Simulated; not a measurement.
Single-point calculation of CH₆AlB

- system: CH₆AlB
- method: RKS wB97M-V/def2-TZVPP

The geometry comes from this level: PBE0-D4/def2-TZVP.

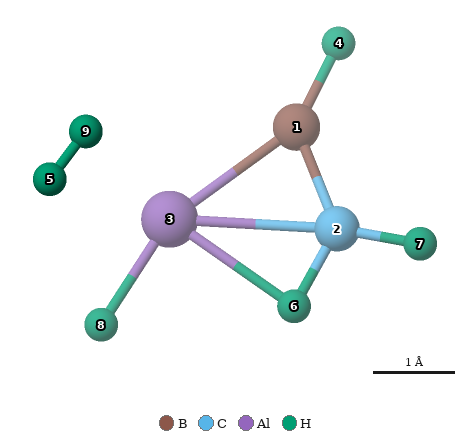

Figure 1. The input geometry (ball-and-stick view, seen at a tilt; atoms are numbered from 1 in the order of the input). Sticks mark near contacts. Bond lengths as drawn: Al–B 1.95 Å, Al–C 2.12 Å, Al–H 1.58 to 1.96 Å, B–C 1.46 Å, B–H 1.18 Å, C–H 1.09 to 1.11 Å and H–H 0.75 Å.

Input file:
```yaml
crystal:
  periodic: [false, false, false]
  atoms:
    - {symbol: B, position_ang: [-0.525247, 0.080576, -0.868893]}
    - {symbol: C, position_ang: [0.892236, -0.247181, -0.728099]}
    - {symbol: Al, position_ang: [-0.448154, -1.183261, 0.619579]}
    - {symbol: H, position_ang: [-1.104216, 0.838151, -1.571091]}
    - {symbol: H, position_ang: [-0.435452, 0.168391, 3.219265]}
    - {symbol: H, position_ang: [1.385262, -0.990827, -0.059952]}
    - {symbol: H, position_ang: [1.700447, 0.201611, -1.306760]}
    - {symbol: H, position_ang: [0.176255, -2.217600, 1.644297]}
    - {symbol: H, position_ang: [-0.674034, 0.675879, 2.722103]}
basis:
  gaussian: {orbitals: def2-TZVPP}
hamiltonian: {xc: {name: wB97M-V}}
```

Command:
```bash
dft run in.yaml --threads 2 --pin off --events-out ev --progress --plain --max-ram 4352MiB
```

What the program printed:
```
Functional definition: wB97M-V
  name "wB97M-V"
  cite "Mardirossian & Head-Gordon, J. Chem. Phys. 144, 214110 (2016) doi:10.1063/1.4952647"
  cite "Becke, J. Chem. Phys. 107, 8554 (1997) doi:10.1063/1.475007"
  cite "Vydrov & Van Voorhis, J. Chem. Phys. 133, 244103 (2010) doi:10.1063/1.3521275"
  # Of w^i u^j: cxij and so on, Table III.
  parameter omega = 0.3/bohr
  parameter cx = 0.15
  parameter cx01 = 1.007
  parameter cx10 = 0.259
  parameter css00 = 0.443
  parameter css04 = -1.437
  parameter css10 = -4.535
  parameter css20 = -3.390
  parameter css43 = 4.278
  parameter cos00 = 1.000
  parameter cos10 = 1.358
  parameter cos20 = 2.924
  parameter cos21 = -8.812
  parameter cos60 = -1.390
  parameter cos61 = 9.142
  parameter b = 6.0
  parameter c = 0.01
  gx(w, u) = 1 - cx + cx01*u + cx10*w
  gss(w, u) = css00 + css04*u^4 + css10*w + css20*w^2 + css43*w^4*u^3
  gos(w, u) = cos00 + cos10*w + (cos20 + cos21*u)*w^2 + (cos60 + cos61*u)*w^6
  exchange = spin_sum(e_x_unif_sr(omega)*gx(b97_w, b97_u_x)) + cx*exact_x_sr(omega) + exact_x_lr(omega)
  correlation = spin_sum(e_c_pw_mod_same_spin*gss(b97_w, b97_u_same))
      + integral(e_c_pw_mod_opposite_spin*gos(b97_w_opposite, b97_u_opposite)) + vv10(b, c)
975 factors; their error is unknown
274 factors; integrals over basis functions are off by at most 2.9e-5 eV
mean field evaluation 1: about -8398.1794 eV, gradient 4.8e1 eV
mean field evaluation 2: about -8397.8376 eV, gradient 4.8e1 eV
mean field evaluation 4: about -8404.2181 eV, gradient 1.2e0 eV
mean field evaluation 8: about -8404.2295 eV, gradient 3.4e-2 eV
mean field evaluation 16: about -8404.2288 eV, gradient 3.4e-5 eV
mean field -8404.22878391 eV, -308.8497112179 hartree, gradient 3.4e-5 eV, S^2 0.000000; 0 other end points of the search recorded, 0 dependent functions left out
reference -8404.22883924 eV, -308.8497132510 hartree; 15, 15 occupied and 173, 173 virtual orbitals, 975 factors
Total energy: -8404.22883924 eV, -308.8497132510 hartree
```

Summary:

| quantity | value |
| --- | --- |
| outcome | converged |
| total energy | −8404.2288 eV |
| SCF solution under orbital rotations | stable |
| hardware | 2 threads of Arm Neoverse V1, 23 GiB of memory available, shared host |
| wall time | 7.5 s (CPU time 14 s) |
| peak memory | 0.46 GiB |
